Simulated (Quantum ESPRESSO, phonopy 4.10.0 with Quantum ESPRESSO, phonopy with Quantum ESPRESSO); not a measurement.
# CdS (Hawleyite): vibrational entropy S against temperature, fitted and tested on a withheld row

System: CdS (Hawleyite), 1 Cd and 1 S in the cell, space group F-43m. Cell as run: a = 4.074, b = 4.074, c = 4.074 Å, angles 60.0, 60.0, 60.0°, 2 atoms.

Method: DFT LDA, scalar-relativistic, plane waves, GBRV ultrasoft pseudopotentials (phonopy 4.10.0 with Quantum ESPRESSO 7.5). Settings shared by all rows: cutoff 40 Ry, 4×4×4 k-mesh, fixed occupations, 2×2×2 supercell, displacement 0.01 Å, n displaced cells 2, LO-TO term on. These are harmonic frequencies at zero temperature: anharmonic shifts and linewidths and thermal expansion are left out. The q mesh stands for a supercell only 8.1 Å across, so branches between the solved wavevectors are rough.

Harmonic thermodynamic functions per atom, summed by phonopy over a mesh off the zone centre; melting is ignored.

Computed values, one withheld:

```
temperature (K)  vibrational entropy S (J/mol-atom/K)
              0                                  0.00
             50                                  6.47
            100                                 14.40
            200                                 26.99
            300                                 35.97
            400                                     ?
            500                                 48.08
            600                                 52.52
            700                                 56.29
            800                                 59.58
            900                                 62.49
           1000                                 65.09
```

Fit the rows given and predict the vibrational entropy S at temperature = 400 K.

**Law.** At high temperature the harmonic entropy is S = 3R [ln(T/θ₀) + 1] + b/T², with kθ₀ the geometric mean of ħω, so S − 3R ln T is a straight line in 1/T² (3R = 24.943 J/(mol K), T in K). Only rows from 300 K up are used. In symbols, S − 3R ln T = c0 + c1 (10⁴/T²), with vibrational entropy S in J/mol-atom/K.

**Fit.** Least squares on 7 rows: the means are 0.0338953 for 10⁴/T² and -106.992 for S − 3R ln T; the sums about the means are Sxx = 0.00758787 and Sxy = 0.0680826. So c1 = Sxy/Sxx = 8.9726 and c0 = -106.992 − c1 × 0.0338953 = -107.297.

```
temperature (K)    10⁴/T²  S − 3R ln T  computed     fit  computed − fit
            300   0.11111    -106.3017     35.97  35.972          -0.002
            500      0.04    -106.9335     48.08  48.075           0.005
            600  0.027778    -107.0412     52.52  52.513           0.007
            700  0.020408    -107.1162     56.29  56.292          -0.002
            800  0.015625    -107.1569     59.58  59.580           0.000
            900  0.012346    -107.1849     62.49  62.489           0.001
           1000      0.01    -107.2129     65.09  65.096          -0.006
```

The intercept is 3R (1 − ln θ₀), so θ₀ = exp(1 − c0/3R) = 201 K, or 139 cm⁻¹.

**Prediction.** At temperature = 400 K, 10⁴/T² = 0.0625, the fit gives S − 3R ln T = -106.7362, so the law predicts 42.711 J/mol-atom/K. The computed value is 42.72 J/mol-atom/K, 0.009 above the prediction (under 0.1 % of it). The row lies between fitted rows, so this is an interpolation.

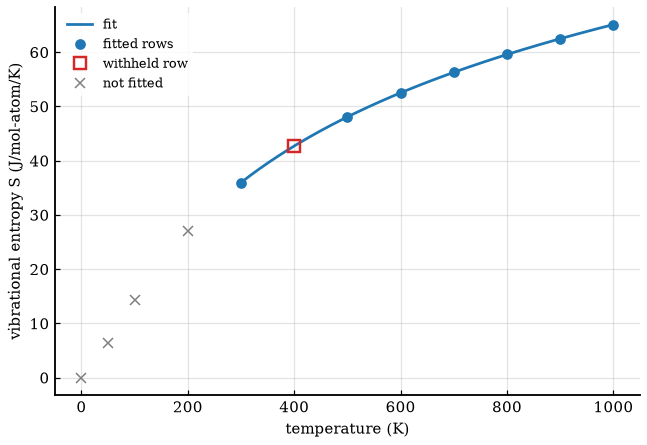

The rows, the fitted law and the withheld row.

[Host names and launcher messages were left out of these logs when they were recorded.]

[Logs are printed without paths, hosts, clocks, repeated set-up lines and the standing remarks that a program may print on its own settings, such as how far it seeks lower states.]

[Hosts, paths, dates, database ids (printed as entryN), source tags and the programs' standing remarks are cut or masked in the printed files.]
